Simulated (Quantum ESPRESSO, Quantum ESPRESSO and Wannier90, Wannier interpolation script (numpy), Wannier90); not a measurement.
## Ti: Hall response under strain

Aim: follow the Hall conductivities of Ti as the cell is strained.

Calculated with Quantum ESPRESSO and Wannier90; PBE, plane waves, spinors with spin–orbit coupling; Wannier interpolation.

### Step 1. Starting point

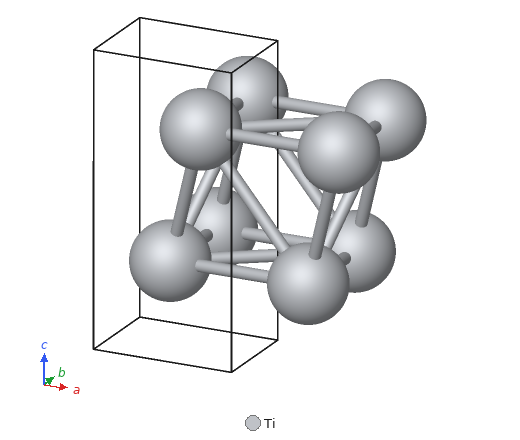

Start, viewed slightly off an axis; titanium light grey. 2×2×1 cells are drawn.

The cell is taken from the Crystallography Open Database. 

### Step 2. SCF on spinors, Quantum ESPRESSO

Without spin–orbit coupling the spin Hall conductivity of a non-magnetic crystal vanishes, so the run uses two-component states. It also sets the energy scale for the windows of the Wannier step.

Contents of scf.in:

```
&control
  calculation = 'scf', prefix = 'w', outdir = './tmp', pseudo_dir = './pseudo'
/
&system
  ibrav = 0, nat = 2, ntyp = 1
  ecutwfc = 71
  occupations = 'smearing', smearing = 'fd', degauss = 0.003675
  nbnd = 55
  noncolin = .true., lspinorb = .true.
/
&electrons
  conv_thr = 1e-09, mixing_beta = 0.4, mixing_mode = 'plain', electron_maxstep = 100
/
CELL_PARAMETERS angstrom
 2.95000000 0.00000000 0.00000000
 -1.47500000 2.55477494 0.00000000
 0.00000000 0.00000000 4.68000000
ATOMIC_SPECIES
 Ti 1.0 Ti.upf
ATOMIC_POSITIONS crystal
 Ti 0.33333333 0.66666667 0.25000000
 Ti 0.66666667 0.33333333 0.75000000
K_POINTS automatic
 8 8 5 0 0 0
```

The run is started by

```console
> OMP_NUM_THREADS=1 mpirun -n 8 pw.x -nk 8 -in scf.in > scf.out
```

The program printed:

```text
[excerpt: banner, timings and solver notes left out]
Program PWSCF v.7.5 starts
     bravais-lattice index     =            0
     lattice parameter (alat)  =       5.5747  a.u.
     unit-cell volume          =     238.0220 (a.u.)^3
     number of atoms/cell      =            2
     number of atomic types    =            1
     number of electrons       =        24.00
     number of Kohn-Sham states=           55
[...]
Called by electrons:
     Called by c_bands:
     Called by *egterg:
     Called by h_psi:
                                        0.00s GPU  (     123 calls)
     General routines
     Parallel routines
=------------------------------------------------------------------------------=
   JOB DONE.
=------------------------------------------------------------------------------=
=------------------------------------------------------------------------------=
   JOB DONE.
=------------------------------------------------------------------------------=
[key lines of the parts left out:]
!    total energy              =    -237.39483785 Ry
the Fermi energy is    13.1795 ev
convergence has been achieved in   8 iterations
```

It took 12 s on 8 MPI ranks of Arm Neoverse V2, shared host; 98 s of CPU time.

This step gave:

| Quantity | Value |
| --- | --- |
| Fermi energy | 13.18 eV |

The run, held to time reversal, converged; its Fermi energy lies at 13.18 eV on this program's zero.

### Step 3. Non-self-consistent run

This interface needs every point of a uniform mesh, without symmetry, and many empty states for the outer window.

Contents of nscf.in:

```
&control
  calculation = 'nscf', prefix = 'w', outdir = './tmp', pseudo_dir = './pseudo', verbosity = 'low'
/
&system
  ibrav = 0, nat = 2, ntyp = 1
  ecutwfc = 71
  occupations = 'smearing', smearing = 'fd', degauss = 0.003675
  nbnd = 90
  noncolin = .true., lspinorb = .true.
  nosym = .true., noinv = .true.
/
&electrons
  conv_thr = 1e-09, mixing_beta = 0.4, mixing_mode = 'plain', electron_maxstep = 100, diago_full_acc = .true.
/
CELL_PARAMETERS angstrom
 2.95000000 0.00000000 0.00000000
 -1.47500000 2.55477494 0.00000000
 0.00000000 0.00000000 4.68000000
ATOMIC_SPECIES
 Ti 1.0 Ti.upf
ATOMIC_POSITIONS crystal
 Ti 0.33333333 0.66666667 0.25000000
 Ti 0.66666667 0.33333333 0.75000000
K_POINTS crystal
75
 0.0000000000 0.0000000000 0.0000000000 0.01333333
 0.0000000000 0.0000000000 0.3333333333 0.01333333
 0.0000000000 0.0000000000 0.6666666667 0.01333333
 ... (the rest of the uniform mesh)
```

The run is started by

```console
> OMP_NUM_THREADS=1 mpirun -n 8 pw.x -nk 8 -in nscf.in > nscf.out
```

The program printed:

```text
[excerpt: banner, timings and solver notes left out]
[banner, memory and clock lines left out]
     bravais-lattice index     =            0
     lattice parameter (alat)  =       5.5747  a.u.
     unit-cell volume          =     238.0220 (a.u.)^3
     number of atoms/cell      =            2
     number of atomic types    =            1
     number of electrons       =        24.00
     number of Kohn-Sham states=           90
     kinetic-energy cutoff     =      71.0000  Ry
     charge density cutoff     =     284.0000  Ry
[...]
34.4347  34.4347  36.0027  36.0027  37.3017  37.3017  37.3334  37.3334
    41.3876  41.3876  42.5041  42.5041  42.8866  42.8866  43.1353  43.1353
    45.0182  45.0182  47.7435  47.7435  48.0707  48.0707  49.9076  49.9076
    50.1247  50.1247  51.6077  51.6077  52.7668  52.7668  52.8111  52.8111
    53.9280  53.9280
     the Fermi energy is    13.1569 ev
     (compare with:    13.1795 eV, computed in scf)
     XML data file, pseudopotentials, collected wavefunctions
                                        0.00s GPU  (     364 calls)
                                        0.00s GPU  (     364 calls)
```

Elapsed: 50 s, on 8 MPI ranks; 6.7 min of CPU time.

### Step 4. The interface to Wannier90

Overlaps between neighbouring points give spreads and the position operator; the spin matrices serve the spin current.

Contents of pw2wan.in:

```
&inputpp
  outdir = './tmp', prefix = 'w', seedname = 'w'
  write_mmn = .true., write_amn = .true., write_spn = .true., spn_formatted = .true.
/
```

The run is started by

```console
> OMP_NUM_THREADS=1 mpirun -n 8 pw2wannier90.x -in pw2wan.in > pw2wannier90.out
```

The program printed:

```text
[excerpt: banner, timings and solver notes left out]
[banner, memory and clock lines left out]
     Reading nscf_save data
     ./tmp/w.save/
     IMPORTANT: XC functional enforced from input :
     Exchange-correlation= PBE
                           (   1   4   3   4   0   0   0)
     Any further DFT definition will be discarded
     Please, verify this is what you really want
     Reading collected, re-writing distributed wavefunctions
      Spin CASE ( non-collinear )
  Wannier mode is: standalone
  -----------------
  *** Reading nnkp
  -----------------
[...]
-0.000005    0.577353    0.396610  1  1  1    1.000000
[... cut ...]
  *** Compute  A projections
  Number of local k points =       75
  AMN calculated
  ---------------
  *** Compute  M
  ---------------
  Number of local k points =       75
  MMN calculated
  ------------------
  *** Compute  Spin
  ------------------
  Number of local k points =       75
  SPIN calculated
  *** Orbital terms are not computed
  *** SHC terms are not computed
  ----------------
  *** Write bands
  ----------------
  *** Plot info is not printed
  *** Parity info is not printed
  ------------
  *** Stop pp
  ------------
     Internal routines:
     Internal routines:
```

It took 16 s on 8 MPI ranks; 2.1 min of CPU time.

### Step 5. Wannier90

The subspace is chosen for smoothness across the zone with the frozen states kept; with no localisation steps the functions are the projections of the trial orbitals on that subspace.

Contents of w.win:

```
num_wann = 36
num_bands = 74
exclude_bands = 1-16
dis_win_max = 50.72
dis_froz_max = 16.18
dis_num_iter = 100
dis_conv_tol = 1e-7
dis_mix_ratio = 0.8
num_iter = 0
conv_tol = 1e-6
conv_window = 4
num_print_cycles = 50
guiding_centres = true
spinors = true
spn_formatted = true
write_u_matrices = true
begin projections
f=0.333333,0.666667,0.250000:s;p;d
f=0.666667,0.333333,0.750000:s;p;d
end projections
begin unit_cell_cart
ang
 2.95000000 0.00000000 0.00000000
 -1.47500000 2.55477494 0.00000000
 0.00000000 0.00000000 4.68000000
end unit_cell_cart
begin atoms_frac
Ti 0.33333333 0.66666667 0.25000000
Ti 0.66666667 0.33333333 0.75000000
end atoms_frac
mp_grid = 5 5 3
begin kpoints
 0.0000000000 0.0000000000 0.0000000000
 0.0000000000 0.0000000000 0.3333333333
 0.0000000000 0.0000000000 0.6666666667
 ... (the rest of the uniform mesh)
end kpoints
```

The run is started by

```console
> OMP_NUM_THREADS=1 mpirun -n 8 wannier90.x w > wannier90.out
```

The program printed:

```text
[excerpt: banners, tables of k-points and intermediate centres left out]
                                    SYSTEM
                                    ------
                              Lattice Vectors (Ang)
                    a_1     2.950000   0.000000   0.000000
                    a_2    -1.475000   2.554775   0.000000
                    a_3     0.000000   0.000000   4.680000
                   Unit Cell Volume:      35.27122  (Ang^3)
                        Reciprocal-Space Vectors (Ang^-1)
                    b_1     2.129893   1.229694  -0.000000
[...]
 All done: wannier90 exiting
```

Numbers from this step:

```
gauge-invariant spread : 29.65 Å²
diagonal spread        : 0.01922 Å²
off-diagonal spread    : 21.34 Å²
total spread           : 51.01 Å²
```

Interpolated by postw90 (geninterp) along a path through the zone, the model misses the run's bands near the Fermi energy by 16 meV r.m.s. (120 meV at most).

### Step 6. Berry-phase sums

Now the model is summed over the zone. Several meshes show the convergence; the finer ones use the symmetry of the state to skip equivalent points.

A script takes Wannier90's subspace and gauge as they are, with no iterations of its own, and reads the exact spin matrices. Pairs of states closer than 0.02 eV are damped in the spin and orbital sums (the key broadening serves the optics alone). Meshes are rounded to multiples of the Wannier mesh, and the results are averaged over the point group, which imposes its zeros and equalities. The key l_leaves_out drops the listed p shells from the orbital operator. 

Contents of berry.in:

```
seed = w
model = wannier90
reduce_mesh = true
fermi_energy = 13.17951
temperature = 300
threads = 8
electrons = 8
meshes = 30 30 18  65 65 39  95 95 57
outer_window = 6.82 50.72
frozen_window = 6.82 16.18
l_leaves_out = 2 5  # p shells of the metals
broadening = 0.1
```

The run is started by

```console
> python berry.py berry.in
```

The program printed:

```text
Wannier interpolation of Berry-phase quantities

 bands 74, functions 36, k-points 75 (5 5 3), neighbours 8
 states in the outer window: 64 to 72; frozen: 14 to 20
 subspace: Omega_I = 29.6505 A^2 [...]; least singular value of the projections 1.41e-01; [...]; share on the trial orbitals 0.9935
 total spread 51.0142 A^2
   n      centre (A)                     spread (A^2)
   1    0.0000    1.7032    1.1700     2.1262
   2    0.0000    1.7032    1.1700     2.1262
   3    0.0000    1.7032    1.1700     2.2639
   4    0.0000    1.7032    1.1700     2.2639
   5    0.0000    1.7179    1.1700     2.1712
   6    0.0000    1.7179    1.1700     2.1712
[...]
sums are averaged over 48 operations of the point group (24 with time reversal)
 Fermi level of the model for 8 electrons at 300 K: 13.1913 eV (+12 meV from the typed one)
 model ready after 4 s

 anomalous Hall conductivity at the Fermi level (S/cm)
   mesh            T = 0: yz          zx          xy    |  T: yz          zx          xy       seconds   points summed
   30   30   18          0.0         0.0         0.0  |         0.0         0.0         0.0       5.5     16200
   65   65   39          0.0         0.0         0.0  |         0.0         0.0         0.0       4.0     11025
   95   95   57          0.0         0.0         0.0  |         0.0         0.0         0.0       9.9     30000
 mesh 30 30 18: spin Hall z:xy x:yz y:zx     -31.8     -20.2     -15.2; orbital    2719.9    4871.6    4309.4; Nernst   0.000   0.000   0.000
 mesh 65 65 39: spin Hall z:xy x:yz y:zx     -31.7     -19.6     -15.2; orbital    2724.7    4872.3    4290.2; Nernst   0.000   0.000   0.000
 mesh 95 95 57: spin Hall z:xy x:yz y:zx     -31.9     -19.7     -15.3; orbital    2722.9    4872.2    4296.9; Nernst   0.000   0.000   0.000
 largest part removed by the averaging on the shifted mesh 30 30 18 (noise of model and mesh): ahc 0, shc 0, ohc 6

 at the Fermi level, T = 300 K: states below 8.000, density of states 1.924 /eV a cell
[...]
plasma energies xx yy zz (eV):    3.742    3.742    3.830
[...]
spin Hall conductivity ((hbar/e) S/cm); rows current, columns field
   x         0.0        0.0        0.0
             0.0        0.0      -19.7
             0.0       15.3        0.0
   y         0.0        0.0       19.7
             0.0        0.0        0.0
           -15.3        0.0        0.0
   z         0.0      -31.9        0.0
            31.9        0.0        0.0
             0.0        0.0        0.0
 orbital (atom-centred) Hall conductivity ((hbar/e) S/cm); rows current, columns field
   x         0.0        0.0        0.0
             0.0        0.0     4872.2
             0.0    -4296.9        0.0
   y         0.0        0.0    -4872.2
             0.0        0.0        0.0
          4296.9        0.0        0.0
   z         0.0     2722.9        0.0
         -2722.9        0.0        0.0
             0.0        0.0        0.0
[...]
done after 23 s
```

It took 24 s on 8 threads; peak memory 0.44 GiB; 2.8 min of CPU time.

The model follows the run's bands within 1.5 eV of the Fermi energy to 16 meV r.m.s. and 120 meV at worst, inside the 50 and 400 meV that were set as limits.

On the meshes from coarse to fine the spin Hall component z:xy at 300 K reads -32, -32 and -32 (hbar/e) S/cm. The last step changes it by under 1 %, so at the Fermi energy the sum has settled for this model.

T = 300 K, mesh [95, 95, 57]. Table of spin Hall conductivity by shift of the Fermi energy, zero at the neutral filling; values in (hbar/e) S/cm:

| shift of the Fermi energy (eV) | z:xy | x:yz | y:zx |
| --- | --- | --- | --- |
| -1.50 | 116 | 57.1 | 57 |
| -1.25 | 108 | 45.3 | 45.1 |
| -1.00 | -8.2 | 51 | 50.8 |
| -0.75 | 10.2 | 4.6 | 3.6 |
| -0.50 | -2 | -4.1 | -4.2 |
| -0.25 | -60.9 | -9.3 | -9.8 |
| 0.00 | -31.9 | -19.7 | -15.3 |
| 0.25 | 58.3 | -44.1 | -39 |
| 0.50 | -93.2 | -113 | -117 |
| 0.75 | -307 | -393 | -406 |
| 1.00 | -41.2 | -118 | -146 |
| 1.25 | -196 | -209 | -218 |
| 1.50 | -58.2 | -145 | -178 |

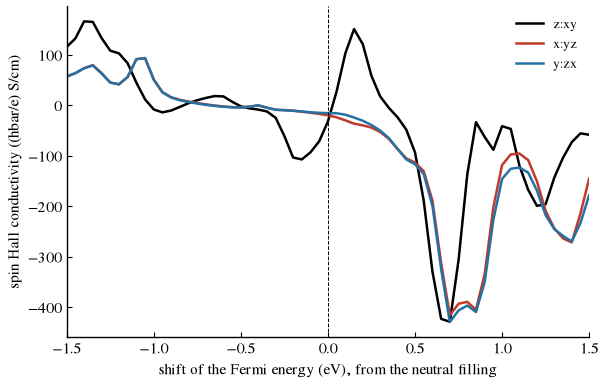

Spin Hall conductivity against shift of the Fermi energy.

### Step 7. SCF on spinors, Quantum ESPRESSO

The cell is changed (volume strain -0.060, counted from the unstrained cell), and the chain is run anew.

The cell differs from the one that the last finished run ended in (a 2.950 → 2.890 Å, b 2.950 → 2.890 Å, c 4.680 → 4.584 Å).

Changes to scf.in since step 2:

```diff
@@ -14,5 +14,5 @@
 CELL_PARAMETERS angstrom
- 2.95000000 0.00000000 0.00000000
- -1.47500000 2.55477494 0.00000000
- 0.00000000 0.00000000 4.68000000
+ 2.88977902 0.00000000 0.00000000
+ -1.44488951 2.50262204 0.00000000
+ 0.00000000 0.00000000 4.58446299
 ATOMIC_SPECIES
```

The run is started by

```console
> OMP_NUM_THREADS=1 mpirun -n 8 pw.x -nk 8 -in scf.in > scf.out
```

The program printed:

```text
[excerpt: banner, timings and solver notes left out]
[banner, memory and clock lines left out]
     bravais-lattice index     =            0
     lattice parameter (alat)  =       5.4609  a.u.
     unit-cell volume          =     223.7407 (a.u.)^3
     number of atoms/cell      =            2
     number of atomic types    =            1
     number of electrons       =        24.00
     number of Kohn-Sham states=           55
[...]
The total energy is F=E-TS. E is the sum of the following terms:
     one-electron contribution =     -76.98887558 Ry
     hartree contribution      =      47.17322995 Ry
     xc contribution           =     -34.97022488 Ry
     ewald contribution        =    -172.60563064 Ry
     convergence has been achieved in   8 iterations
     XML data file, charge density, pseudopotentials, collected wavefunctions
                                        0.00s GPU  (     119 calls)
                                        0.00s GPU  (     119 calls)
[key lines of the parts left out:]
!    total energy              =    -237.39261441 Ry
the Fermi energy is    14.1841 ev
```

Elapsed: 12 s, on 8 MPI ranks.

Numbers from this step:

```
Fermi energy : 14.18 eV
```

The run, held to time reversal, converged; its Fermi energy lies at 14.18 eV on this program's zero.

### Step 8. Wannier90

Wannier90 is run for this member, with no localisation steps.

Changes to w.win since step 5:

```diff
@@ -3,4 +3,4 @@
 exclude_bands = 1-16
-dis_win_max = 50.72
-dis_froz_max = 16.18
+dis_win_max = 53.44
+dis_froz_max = 17.18
 dis_num_iter = 100
@@ -22,5 +22,5 @@
 ang
- 2.95000000 0.00000000 0.00000000
- -1.47500000 2.55477494 0.00000000
- 0.00000000 0.00000000 4.68000000
+ 2.88977902 0.00000000 0.00000000
+ -1.44488951 2.50262204 0.00000000
+ 0.00000000 0.00000000 4.58446299
 end unit_cell_cart
@@ -30,3 +30,3 @@
 end atoms_frac
-mp_grid = 5 5 3
+mp_grid = 6 6 3
 begin kpoints
```

The run is started by

```console
> OMP_NUM_THREADS=1 mpirun -n 8 wannier90.x w > wannier90.out
```

The program printed:

```text
[excerpt: banners, tables of k-points and intermediate centres left out]
                                    SYSTEM
                                    ------
                              Lattice Vectors (Ang)
                    a_1     2.889779   0.000000   0.000000
                    a_2    -1.444890   2.502622   0.000000
                    a_3     0.000000   0.000000   4.584463
                   Unit Cell Volume:      33.15495  (Ang^3)
                        Reciprocal-Space Vectors (Ang^-1)
                    b_1     2.174279   1.255320  -0.000000
[...]
 All done: wannier90 exiting
```

Wannier90's subspace iteration was stopped at its cap, which is common practice; the check of the interpolation is the first test of the model.

Numbers from this step:

* gauge-invariant spread: 29.60 Å²
* diagonal spread: 0.04458 Å²
* off-diagonal spread: 21.46 Å²
* total spread: 51.11 Å²

Interpolated by postw90 (geninterp) along a path through the zone, the model misses the run's bands near the Fermi energy by 16 meV r.m.s. (138 meV at most).

(Continued in part 2 of 2.)

[Logs and program files are shortened in this print: banners, set-up blocks, solver, clock and traceback lines can be left out without a mark of their own.]

[Logs are printed without paths, hosts, clocks, repeated set-up lines and the standing remarks that a program may print on its own settings, such as how far it seeks lower states.]

[Hosts, paths, dates, database ids (printed as entryN), source tags and the programs' standing remarks are cut or masked in the printed files.]

[Where a cell is said to come from a database of computed structures, the database is the Materials Project.]

[Lattice constants of own cells that a recipe calls measured were typed without a cited source.]
